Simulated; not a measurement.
# HfPdSe4: from a guess to a relaxed structure, part 3 of 3

Where does this trial cell of HfPdSe4 go when cell and atoms are let free?

DFT PBE, scalar-relativistic, plane waves, PAW. Earlier steps stand in the parts before.

**5. Spin check on a coarse mesh**

Contents of input.yaml:

```yaml
crystal:
  lattice:
    - [-3.0857877099, 3.0857877099, 3.1683128244]
    - [3.0857877099, -3.0857877099, 3.1683128244]
    - [3.0857877099, 3.0857877099, -3.1683128244]
  atoms:
    - { symbol: Hf, position: [0.5, 0.5, 0.0] }
    - { symbol: Pd, position: [0.0, 0.0, 0.0], spin: 1.0 }
    - { symbol: Se, position: [0.9191040815, 0.4191040815, 0.8382081631] }
    - { symbol: Se, position: [0.5808959185, 0.0808959185, 0.1617918369] }
    - { symbol: Se, position: [0.0808959185, 0.9191040815, 0.5] }
    - { symbol: Se, position: [0.4191040815, 0.5808959185, 0.5] }
basis:
  ecutwfc: 420
kpoints:
  mp_grid: { grid: [4, 4, 4] }
hamiltonian:
  xc: pbe
scf:
  occupations: { method: gaussian, width: 0.1 }
  lower_state_search: "off"
output:
  forces: true
  stress: true
  eigenvalues: true
  populations: true
magnetization:
  spin_polarized: true
```

Started as:

```sh
$ dft run input.yaml --threads 1 --pin off --max-ram 2560MiB --backend cpu --events-out ev --progress --plain --runs-dir out
```

The program printed, cut to the lines that bear on the results:

```text
[...]
SCF converged after 17 iterations
Magnetization: 0.0000 μB (54.0000 up, 54.0000 down)
Absolute magnetization: 0.0000 μB (∫|ρ↑−ρ↓|, with the PAW one-centre terms)
Spin contamination: 0.0000 ħ² per cell (⟨S²⟩ above its minimum at these occupations)
[...]
       -0.000000       0.000000       0.243501
  P = ⅓ Tr σ = 0.0226 GPa (0.226 kbar)
--- Band table (eV; the first three rows and the last of 26) ---
[...]
--- Löwdin populations: 6 sites ---
  site symbol       q [e]    m [muB]
     0     Hf     25.5191     0.0000
     1     Pd     17.1598     0.0000
     2     Se     16.2242     0.0000
     3     Se     16.2242     0.0000
     4     Se     16.2242     0.0000
     5     Se     16.2242     0.0000
  spilling = 0.003929 (of n_electrons = 108.000000)
```

It took 13 s on 1 thread of AMD EPYC 9R45 (Zen 5), shared host; peak memory 0.52 GiB.

By site:

```csv
atom,Löwdin electrons
Hf1,25.52
Pd2,17.16
Se3,16.22
Se4,16.22
Se5,16.22
Se6,16.22
```

The Löwdin counts miss 0.42 of the 108 electrons, which the atomic orbitals do not span, so they are no charges.

The same cell is solved with trial moments on Pd. The largest site moment that stays is 0.00 μB and the cell's total 0.00 μB. The workflow keeps spin only above 0.25 μB on a site, so the next run goes without spin.

**6. Full relaxation**

The end of the coarse run is made exact in the group found at a tolerance of 0.06 Å and reduced to its primitive cell.

Contents of input.yaml:

```yaml
crystal:
  lattice:
    - [-3.0857877099, 3.0857877099, 3.1683128244]
    - [3.0857877099, -3.0857877099, 3.1683128244]
    - [3.0857877099, 3.0857877099, -3.1683128244]
  atoms:
    - { symbol: Hf, position: [0.5, 0.5, 0.0] }
    - { symbol: Pd, position: [0.0, 0.0, 0.0] }
    - { symbol: Se, position: [0.9191040815, 0.4191040815, 0.8382081631] }
    - { symbol: Se, position: [0.5808959185, 0.0808959185, 0.1617918369] }
    - { symbol: Se, position: [0.0808959185, 0.9191040815, 0.5] }
    - { symbol: Se, position: [0.4191040815, 0.5808959185, 0.5] }
basis:
  ecutwfc: 420
kpoints:
  mp_grid: { grid: [8, 8, 8] }
hamiltonian:
  xc: pbe
scf:
  occupations: { method: gaussian, width: 0.1 }
output:
  forces: true
  stress: true
  eigenvalues: true
  write_density: true
  write_potential: true
  elf: true
  volumetric_format: npy
relax:
  adjacent_minimum: "off"
  f_tol: 0.01
  max_steps: 80
  cell: { stress_tol: 0.05 }
```

Started as:

```sh
$ dft run input.yaml --threads 1 --pin off --max-ram 2560MiB --backend cpu --events-out ev --progress --plain --runs-dir out
```

The program printed:

```text
Warning: RAYON_NUM_THREADS=1 ignored (pool sized by the plan → 1); use --threads N
Engine: dft, x86_64-unknown-linux-gnu
Pseudopotentials: kind: paw
Pseudopotential: Hf, paw, valence charge 26, recommended cutoff 420 eV (normal), Hf.paw
Pseudopotential: Pd, paw, valence charge 18, recommended cutoff 420 eV (normal), Pd.paw
Pseudopotential: Se, paw, valence charge 16, recommended cutoff 420 eV (normal), Se.paw
Functional definition: PBE
  parameter kappa = 0.804
  parameter beta = 0.06672455060314922
  exchange = pbe_x(kappa = kappa, mu = beta*pi^2/3)
  correlation = pbe_c(beta = beta)
Crystal: 6 atoms, lattice volume = 120.676 Å³
Basis set: ecut = 420 eV, 2363 PW (Γ), exchange–correlation on 80×80×80 points (8 copies of the dense FFT grid, shifted against one another)
Bands: 65, of which v1, the nominal top of the filled ones, is band 54 counted from 1 (53 counted from 0)
Symmetry: 8 space group operations
Space group: I422 (ITA 97), of the structure as read, at distance tolerance 4.9e-5 Å
k-points: 59 of 512 (time reversal used)
Non-local potential: Hf, projectors of the file, l = 0: 3, l = 1: 2, l = 2: 2, l = 3: 3
Non-local potential: Pd, projectors of the file, l = 0: 2, l = 1: 2, l = 2: 2, l = 3: 1
Non-local potential: Se, projectors of the file, l = 0: 2, l = 1: 2, l = 2: 3, l = 3: 1
PAW form: soft (Blöchl's): semilocal exchange-correlation on the pseudo side does not see the compensation charge
PAW one-centre angular grid: Hf, 590 points (default); XC on 64 Gauss nodes
PAW one-centre angular grid: Pd, 590 points (default); XC on 64 Gauss nodes
PAW one-centre angular grid: Se, 590 points (default); XC on 64 Gauss nodes
Initial density: superposition of atomic densities (neutral atoms: chi_scale 0, normalization atom), corrected by the library's trained network
Initial wavefunctions: pseudopotential atomic-orbital guess
Functional: x = pbe(κ = 0.804, μ = 0.2195149727645171), c = pbe(β = 0.06672455060314922)
SCF iter   1: F=—  HF=-44573.126514 eV  |F-HF|=—  |Δ(HF+E_count)|=         —  Δρ=8.54e-3  dr2=1.38e-1  ethr=1.77e-3  ⟨swp⟩=5.8  Hψ=12900  notcnv=0  defer=12
preconditioner: auto → Kerker (q_TF=auto, 2.678 Å⁻¹)  [metal: Δε(μ)=0.038 eV  Ē_g=10.973 eV  σ=0.100 eV  W_gap=0.21  n_scr=42 (ndim 8)  ℏωp=24.4 eV  f_vac=0.003  D(μ)=3.73/eV (n_scr^D=18)]
SCF iter   2: F=—  HF=-44573.118108 eV  |F-HF|=—  |Δ(HF+E_count)|=   8.41e-3  Δρ=4.05e-3  dr2=3.57e-2  ethr=1.28e-4  ⟨swp⟩=1.0  Hψ=4425  notcnv=0  defer=21
SCF iter   3: F=—  HF=-44573.115163 eV  |F-HF|=—  |Δ(HF+E_count)|=   2.95e-3  Δρ=8.40e-4  dr2=2.39e-3  ethr=3.31e-5  ⟨swp⟩=1.1  Hψ=3657  notcnv=0  defer=21
SCF iter   4: F=—  HF=-44573.115007 eV  |F-HF|=—  |Δ(HF+E_count)|=   1.56e-4  Δρ=3.21e-4  dr2=1.22e-4  ethr=2.21e-6  ⟨swp⟩=2.1  Hψ=6229  notcnv=0  defer=21
SCF iter   5: F=—  HF=-44573.114939 eV  |F-HF|=—  |Δ(HF+E_count)|=   6.82e-5  Δρ=1.57e-4  dr2=4.04e-5  ethr=1.13e-7  ⟨swp⟩=2.9  Hψ=6746  notcnv=0  defer=21
SCF iter   6: F=—  HF=-44573.114926 eV  |F-HF|=—  |Δ(HF+E_count)|=   1.28e-5  Δρ=6.10e-5  dr2=7.80e-6  ethr=3.74e-8  ⟨swp⟩=2.0  Hψ=6245  notcnv=0  defer=21
SCF iter   7: F=—  HF=-44573.114925 eV  |F-HF|=—  |Δ(HF+E_count)|=   8.34e-7  Δρ=2.07e-5  dr2=7.80e-7  ethr=7.22e-9  ⟨swp⟩=2.0  Hψ=6539  notcnv=0  defer=21
SCF iter   8: F=-44573.114925 eV  HF=-44573.114925 eV  |F-HF|=1.43e-9  |Δ(HF+E_count)|=   3.84e-8  Δρ=7.66e-6  dr2=6.67e-8  ethr=9.26e-11  ⟨swp⟩=11.3  Hψ=30027  notcnv=0
SCF 1 converged in 8 iterations: F = -44573.114925 eV  dr2 = 6.67e-8
relax step   1: F+E_penalty+E_count = -44573.11492486 eV  Δ(F+E_penalty+E_count) = +0.000e0 eV  max|allowed force component| = 4.477e-3 eV/Å  Δτ_max = 0.0000 Å  P = +0.079 GPa  Ω = 120.676 Å³  (8 SCF iters, dr2 threshold 1.00e-7 eV, accepted)
Crystal: 6 atoms, lattice volume = 120.888 Å³
Initial density: handed on by an earlier stage of this run
Initial wavefunctions: those handed on with the density
iter 1 solved again at ethr=3.90e-7 eV; its pass at ethr=3.10e-3 eV (dr2=4.21e-4 eV) is discarded
SCF iter   1: F=—  HF=-44573.115103 eV  |F-HF|=—  |Δ(HF+E_count)|=         —  Δρ=5.16e-4  dr2=3.23e-4  ethr=3.90e-7  ⟨swp⟩=2.6  Hψ=15738  notcnv=0
preconditioner: auto → Kerker (q_TF=auto, 2.678 Å⁻¹)  [metal: Δε(μ)=0.044 eV  Ē_g=10.977 eV  σ=0.100 eV  W_gap=0.24  n_scr=42 (ndim 8)  ℏωp=24.4 eV  f_vac=0.006  D(μ)=3.99/eV (n_scr^D=18)]
SCF iter   2: F=—  HF=-44573.115049 eV  |F-HF|=—  |Δ(HF+E_count)|=   5.38e-5  Δρ=2.73e-4  dr2=9.73e-5  ethr=2.99e-7  ⟨swp⟩=1.0  Hψ=3835  notcnv=0
SCF iter   3: F=—  HF=-44573.115022 eV  |F-HF|=—  |Δ(HF+E_count)|=   2.64e-5  Δρ=5.24e-5  dr2=5.31e-6  ethr=9.01e-8  ⟨swp⟩=2.1  Hψ=5205  notcnv=0
SCF iter   4: F=—  HF=-44573.115018 eV  |F-HF|=—  |Δ(HF+E_count)|=   4.35e-6  Δρ=3.11e-5  dr2=1.09e-6  ethr=4.91e-9  ⟨swp⟩=2.0  Hψ=6957  notcnv=0
SCF iter   5: F=—  HF=-44573.115017 eV  |F-HF|=—  |Δ(HF+E_count)|=   6.05e-7  Δρ=1.47e-5  dr2=2.67e-7  ethr=1.01e-9  ⟨swp⟩=2.1  Hψ=6436  notcnv=0
SCF iter   6: F=-44573.115017 eV  HF=-44573.115017 eV  |F-HF|=1.54e-9  |Δ(HF+E_count)|=   1.62e-8  Δρ=4.28e-6  dr2=3.20e-8  ethr=6.39e-11  ⟨swp⟩=8.5  Hψ=25813  notcnv=0
SCF 2 converged in 6 iterations: F = -44573.115017 eV  dr2 = 3.20e-8
relax step   2: F+E_penalty+E_count = -44573.11501748 eV  Δ(F+E_penalty+E_count) = -9.262e-5 eV  max|allowed force component| = 2.275e-4 eV/Å  Δτ_max = 0.0025 Å  P = -0.077 GPa  Ω = 120.888 Å³  energy of the carried Pulay correction = -3.260e-5 eV  (6 SCF iters, dr2 threshold 6.90e-8 eV, accepted)
Crystal: 6 atoms, lattice volume = 120.790 Å³
iter 1 solved again at ethr=4.57e-8 eV; its pass at ethr=3.10e-3 eV (dr2=4.94e-5 eV) is discarded
SCF iter   1: F=—  HF=-44573.115167 eV  |F-HF|=—  |Δ(HF+E_count)|=         —  Δρ=1.75e-4  dr2=3.65e-5  ethr=4.57e-8  ⟨swp⟩=2.9  Hψ=15846  notcnv=0
preconditioner: auto → Kerker (q_TF=auto, 2.678 Å⁻¹)  [metal: Δε(μ)=0.039 eV  Ē_g=10.981 eV  σ=0.100 eV  W_gap=0.22  n_scr=42 (ndim 8)  ℏωp=24.4 eV  f_vac=0.006  D(μ)=4.02/eV (n_scr^D=26)]
SCF iter   2: F=—  HF=-44573.115157 eV  |F-HF|=—  |Δ(HF+E_count)|=   9.60e-6  Δρ=9.99e-5  dr2=1.36e-5  ethr=3.38e-8  ⟨swp⟩=1.0  Hψ=3835  notcnv=0
SCF iter   3: F=—  HF=-44573.115154 eV  |F-HF|=—  |Δ(HF+E_count)|=   3.21e-6  Δρ=1.82e-5  dr2=6.95e-7  ethr=1.25e-8  ⟨swp⟩=2.0  Hψ=5448  notcnv=0
SCF iter   4: F=—  HF=-44573.115154 eV  |F-HF|=—  |Δ(HF+E_count)|=   2.08e-7  Δρ=1.18e-5  dr2=1.68e-7  ethr=6.44e-10  ⟨swp⟩=2.0  Hψ=6895  notcnv=0
iter 5 did not close the SCF: its close was put off for the readings that it lacked (scf_convergence_deferred on its scf_iter line)
SCF iter   5: F=-44573.115154 eV  HF=-44573.115154 eV  |F-HF|=1.66e-8  |Δ(HF+E_count)|=   3.74e-8  Δρ=4.96e-6  dr2=4.01e-8  ethr=1.56e-10  ⟨swp⟩=2.0  Hψ=4400  notcnv=0
SCF iter   6: F=-44573.115154 eV  HF=-44573.115154 eV  |F-HF|=1.02e-10  |Δ(HF+E_count)|=   1.37e-9  Δρ=1.18e-6  dr2=2.21e-9  ethr=3.72e-11  ⟨swp⟩=6.0  Hψ=23460  notcnv=0
SCF 3 converged in 6 iterations: F = -44573.115154 eV  dr2 = 2.21e-9
relax step   3: F+E_penalty+E_count = -44573.11515391 eV  Δ(F+E_penalty+E_count) = -1.364e-4 eV  max|allowed force component| = 7.835e-4 eV/Å  Δτ_max = 0.0006 Å  P = -0.000 GPa  Ω = 120.790 Å³  energy of the carried Pulay correction = -1.749e-5 eV  (6 SCF iters, dr2 threshold 4.76e-8 eV, accepted)
Initial wavefunctions: pseudopotential atomic-orbital guess (no wavefunctions were taken with the density)
iter 1 solved again at ethr=1.03e-7 eV; its pass at ethr=3.10e-3 eV (dr2=1.12e-4 eV) is discarded
SCF iter   1: F=—  HF=-44573.114560 eV  |F-HF|=—  |Δ(HF+E_count)|=         —  Δρ=2.86e-4  dr2=2.05e-6  ethr=1.03e-7  ⟨swp⟩=3.0  Hψ=22137  notcnv=0
preconditioner: auto → Kerker (q_TF=auto, 2.678 Å⁻¹)  [metal: Δε(μ)=0.039 eV  Ē_g=10.981 eV  σ=0.100 eV  W_gap=0.22  n_scr=42 (ndim 8)  ℏωp=24.4 eV  f_vac=0.006  D(μ)=4.01/eV (n_scr^D=18)]
SCF iter   2: F=—  HF=-44573.115015 eV  |F-HF|=—  |Δ(HF+E_count)|=   4.56e-4  Δρ=1.45e-4  dr2=5.27e-7  ethr=1.90e-9  ⟨swp⟩=2.2  Hψ=5802  notcnv=0
SCF iter   3: F=—  HF=-44573.115173 eV  |F-HF|=—  |Δ(HF+E_count)|=   1.57e-4  Δρ=1.27e-6  dr2=1.16e-9  ethr=4.88e-10  ⟨swp⟩=2.0  Hψ=5357  notcnv=0
SCF iter   4: F=—  HF=-44573.115173 eV  |F-HF|=—  |Δ(HF+E_count)|=   1.44e-9  Δρ=5.37e-7  dr2=3.23e-10  ethr=1.07e-12  ⟨swp⟩=2.9  Hψ=7904  notcnv=0
SCF iter   5: F=—  HF=-44573.115173 eV  |F-HF|=—  |Δ(HF+E_count)|=  2.18e-10  Δρ=2.77e-7  dr2=1.27e-10  ethr=1.00e-12  ⟨swp⟩=2.0  Hψ=4226  notcnv=0
SCF iter   6: F=-44573.115173 eV  HF=-44573.115173 eV  |F-HF|=2.91e-11  |Δ(HF+E_count)|=  5.82e-11  Δρ=9.63e-8  dr2=1.90e-11  ethr=1.00e-12  ⟨swp⟩=6.1  Hψ=18929  notcnv=0
SCF 4 converged in 6 iterations: F = -44573.115173 eV  dr2 = 1.90e-11
relax step   4: F+E_penalty+E_count = -44573.11517262 eV  Δ(F+E_penalty+E_count) = -1.870e-5 eV  max|allowed force component| = 7.872e-4 eV/Å  Δτ_max = 0.0000 Å  P = -0.000 GPa  Ω = 120.790 Å³  stress off target by 3.56e-3 GPa  SCF on the basis re-selected at this cell (its energy is not comparable with the rows above)  (6 SCF iters)
basis re-selected at this cell: Δ(F+E_penalty+E_count) = -1.870e-5 eV, ΔP = -0.000 GPa vs the last step (what re-selecting the basis moved, of the pressure what is left beyond the Pulay correction that the steps carried, after the strain that the cell walked since its last selection, with what the two solves' SCF thresholds leave and, on support functions, any second-order correction that the steps lacked; it is no measure of the basis error at this ecutwfc). This SCF's stress stands 3.56e-3 GPa from its target on what of the cell is left free (relax.cell.stress_tol is 5.00e-2 GPa) and its largest allowed force component is 7.87e-4 eV/Å (relax.f_tol is 1.00e-2 eV/Å): within both
SCF converged after 6 iterations
Free energy (F): -44573.115173 eV
Harris-Foulkes:  -44573.115173 eV  (|F-HF|=2.91e-11)
Internal energy: -44573.095106 eV  (E = F + TS)
E sigma→0 (E₀):  -44573.105139 eV
Entropy (-TS):   -0.020067 eV (-3.344 meV/atom)
Fermi energy:    13.776931 eV
--- Per-component energies (eV) ---
  E_band       = -1615.089533
  E_kinetic    = 1405.783830
  E_local      = -16458.733200  (includes V_loc(G=0)·N_el)
  E_nonlocal   = -3406.307595
  E_hartree    = 7871.497365
  E_xc         = -883.937666
  E_vxc        = -868.730065  (∫ρ·V_xc dr)
  E_paw        = -18323.272839  (= ΣΔE_a)
  E_vpaw       = 1969.904980  (= ΣTr[D̂ρ^β])
  E_aug_tail   = -0.002207  (compensation charges beyond the density's cutoff)
  E_ewald      = -14778.122795
  E_smearing   = -0.020067  (= −TS)
  E_closure    = 0.000000  (closes the sum)
  Σ components = -44573.115173   (vs F -44573.115173, Δ=0.00e0)
--- Forces (eV/Å), atoms counted from 1 ---
  atom   1  Hf     0.00000000     0.00000000     0.00000000
  atom   2  Pd     0.00000000     0.00000000     0.00000000
  atom   3  Se     0.00078715     0.00078715     0.00000000
  atom   4  Se    -0.00078715    -0.00078715    -0.00000000
  atom   5  Se     0.00078715    -0.00078715     0.00000000
  atom   6  Se    -0.00078715     0.00078715     0.00000000
  max |Σ_I F_I| component: 1.32e-16 eV/Å
--- Stress (GPa, compression-positive) ---
       -0.002229       0.000000      -0.000000
        0.000000      -0.002229      -0.000000
       -0.000000      -0.000000       0.003562
  P = ⅓ Tr σ = -0.0003 GPa (-0.003 kbar)
--- Band table (eV; the first three rows and the last of 59) ---
  k-point 0: bands = ["-70.9015", "-49.3226", "-36.6894", "-36.6215", "-36.6215", "-34.4290", "-34.4289", "-34.4252", "-34.4252", "-34.4206", "-34.4200", "-34.4200", "-34.4170", "-34.3775", "-34.3759", "-34.3759", "-34.3758", "-34.3267", "-34.3252", "-34.3252", "-34.3247", "-34.3225", "-34.3208", "-34.3175", "-34.3175", "-17.9817", "-17.9518", "-17.9518", "-1.3589", "0.6443", "0.6939", "0.6939", "0.6991", "0.7034", "0.7034", "0.7068", "1.1172", "1.1337", "1.1337", "8.2326", "8.8695", "8.8695", "9.0696", "9.6846", "9.7601", "9.9148", "9.9148", "10.8514", "11.2815", "11.4847", "11.4847", "11.5531", "12.8801", "13.7301", "14.2183", "14.5614", "14.5614", "16.2519", "16.2519", "16.4511", "16.9103", "17.2531", "17.8576", "21.0519", "21.7305"]
  k-point 1: bands = ["-70.9015", "-49.3226", "-36.6895", "-36.6216", "-36.6215", "-34.4289", "-34.4288", "-34.4253", "-34.4253", "-34.4206", "-34.4200", "-34.4198", "-34.4172", "-34.3774", "-34.3759", "-34.3759", "-34.3759", "-34.3266", "-34.3254", "-34.3252", "-34.3246", "-34.3223", "-34.3208", "-34.3176", "-34.3175", "-17.9820", "-17.9523", "-17.9518", "-1.2606", "0.6288", "0.6836", "0.6908", "0.7010", "0.7033", "0.7036", "0.7087", "0.9404", "1.1591", "1.1990", "8.2353", "8.6507", "8.8887", "9.0224", "9.5177", "9.5652", "10.1266", "10.1419", "10.8850", "11.3495", "11.3764", "11.4724", "11.8560", "12.9332", "13.7281", "14.0200", "14.3265", "14.7507", "15.9877", "16.1703", "16.5396", "17.0536", "17.6239", "18.1923", "21.0501", "21.2789"]
  k-point 2: bands = ["-70.9015", "-49.3226", "-36.6895", "-36.6218", "-36.6215", "-34.4289", "-34.4286", "-34.4255", "-34.4254", "-34.4204", "-34.4198", "-34.4194", "-34.4176", "-34.3772", "-34.3761", "-34.3760", "-34.3759", "-34.3264", "-34.3256", "-34.3252", "-34.3246", "-34.3221", "-34.3210", "-34.3177", "-34.3175", "-17.9825", "-17.9534", "-17.9518", "-0.9762", "0.5556", "0.6679", "0.6770", "0.7015", "0.7032", "0.7044", "0.7108", "0.7960", "1.0464", "1.2188", "8.0615", "8.8666", "8.9846", "9.0217", "9.0590", "9.2548", "10.3290", "10.4236", "10.9409", "11.1316", "11.3851", "11.4114", "12.1630", "13.0591", "13.3010", "13.9302", "14.5881", "14.8608", "15.9988", "16.0491", "16.7369", "17.4699", "17.9271", "18.5887", "20.9415", "21.2763"]
  k-point 58: bands = ["-70.9015", "-49.3226", "-36.6899", "-36.6219", "-36.6219", "-34.4290", "-34.4279", "-34.4250", "-34.4250", "-34.4207", "-34.4200", "-34.4200", "-34.4174", "-34.3768", "-34.3767", "-34.3767", "-34.3753", "-34.3269", "-34.3255", "-34.3246", "-34.3246", "-34.3217", "-34.3205", "-34.3181", "-34.3181", "-17.9848", "-17.9548", "-17.9548", "-0.0627", "0.5850", "0.5850", "0.6175", "0.7035", "0.7115", "0.7115", "0.7239", "0.8076", "0.8076", "1.1294", "6.5123", "7.1137", "8.2776", "8.2776", "8.6159", "9.4468", "11.0384", "11.1895", "11.1937", "11.1937", "11.2077", "12.0354", "13.3396", "13.3396", "14.5382", "14.7394", "14.7394", "15.2997", "16.5325", "17.4784", "17.4784", "17.5974", "19.1916", "20.2749", "20.3827", "20.3827"]
--- Relaxed structure (3 steps of the walk, 3 accepted, 1 SCFs on fresh bases) ---
  F+E_penalty+E_count = -44573.11517262 eV   max|allowed force component| = 7.872e-4 eV/Å   (the final SCF, on the basis selected at the relaxed cell)
  cell:  # Å, volume = 120.7903 Å³
    - [-3.0898174253358337, 3.0898174253358337, 3.163052942826573]
    - [3.0898174253358337, -3.0898174253358337, 3.163052942826573]
    - [3.0898174253358337, 3.0898174253358337, -3.163052942826573]
  atoms:
    - { symbol: Hf, position: [0.49999999999999994, 0.49999999999999994, 4.717023730979675e-34] }
    - { symbol: Pd, position: [5.85589091243005e-21, -5.855890912429976e-21, 6.996542376094255e-35] }
    - { symbol: Se, position: [0.9193236777810493, 0.4193236777810495, 0.838647355562099] }
    - { symbol: Se, position: [0.5806763222189503, 0.08067632221895041, 0.16135264443790076] }
    - { symbol: Se, position: [0.08067632221895046, 0.9193236777810494, 0.4999999999999999] }
    - { symbol: Se, position: [0.4193236777810495, 0.5806763222189503, 0.4999999999999999] }
```

Wall time 69 s (1 thread of AMD EPYC 9R45 (Zen 5), shared host); peak memory 0.68 GiB.

Relaxation path:

```csv
step,E - E(step 1) (eV/cell),largest force component (eV/Å),pressure (GPa),volume (Å³)
1,0.0000,0.0045,0.08,120.68
2,-0.0001,0.0002,-0.08,120.89
3,-0.0002,0.0008,0.00,120.79
4,-0.0002,0.0008,0.00,120.79
```

Step 1 is the start. Step 4 repeats the geometry before it on a plane-wave basis chosen anew for that cell, so its energy need not be comparable with the rows above.

Lengths and angles in the start's conventional setting:

|  | before | after | change |
| --- | --- | --- | --- |
| a (Å) | 6.172 | 6.180 | +0.1 % |
| b (Å) | 6.172 | 6.180 | +0.1 % |
| c (Å) | 6.337 | 6.326 | -0.2 % |
| volume (Å³/atom) | 20.11 | 20.13 | +0.1 % |
| shortest distance (Å) | 2.787 | 2.788 | 0.0 % |
| space group (0.01 Å) | I422 | I422 | same |

The run keeps the 8 symmetry operations of the start, so it could not have lowered the symmetry.

Axes a, b and c in the maps are those of this run's conventional cell (a, b, c = 6.180, 6.180, 6.326 Å).

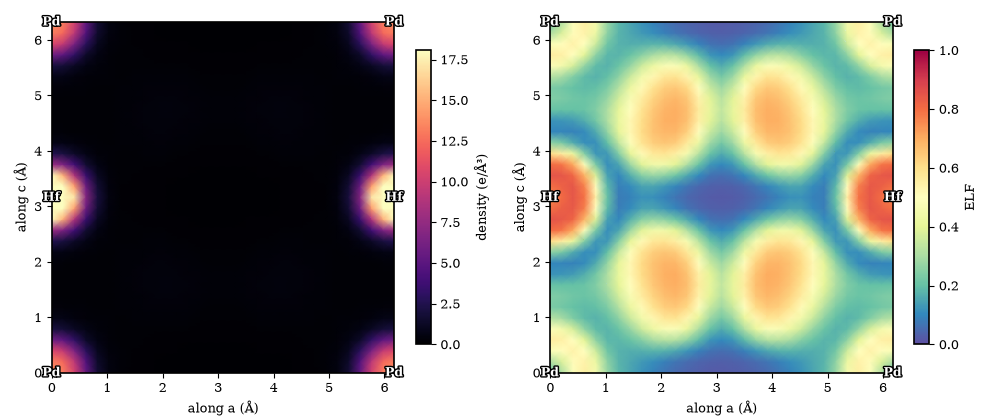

Density (left) and ELF (right) in a lattice plane of the grid's cell (edges 6.18 and 6.33 Å, at 0.000 of the third edge), which holds Hf and Pd. Only atoms in the plane are labelled; the density scale stops at 18.07 e/Å³. Both are smooth fields of the valence electrons: close to the nuclei they are not physical.

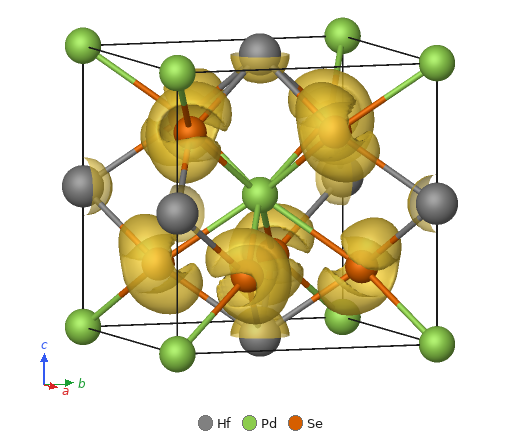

Surface of ELF = 0.76, drawn in one cell.

Outside the cores ELF peaks at 0.84 on the Se–Hf line, 0.9 Å from Se; 0.82 in the shell around Se, 0.9 Å from Se.

**7. Summary of results**

The summary covers parts 1 to 3. Changes of volume or cell count from the first structure of part 1.

| quantity | value |
| --- | --- |
| symmetry at the end (tolerance 0.05 Å) | space group I422 (No. 97) |
| conventional cell | a = 6.180 Å, b = 6.180 Å, c = 6.326 Å, α = 90.00°, β = 90.00°, γ = 90.00° |
| volume | 20.13 Å³/atom |
| energy over the elements | -0.43 eV/atom |
| gap on the mesh | none (metal) |

In words: The space group I422 (No. 97) is kept, and the volume per atom shrinks by 7.5 % from the first guess. It lies below the elements, which doesn't yet make it stable: competing phases were not computed in this session. No finished test with a distortion of lower symmetry is shown, so the end may be a saddle point. Spin-orbit coupling is left out for Hf. Other magnetic orders were not searched.
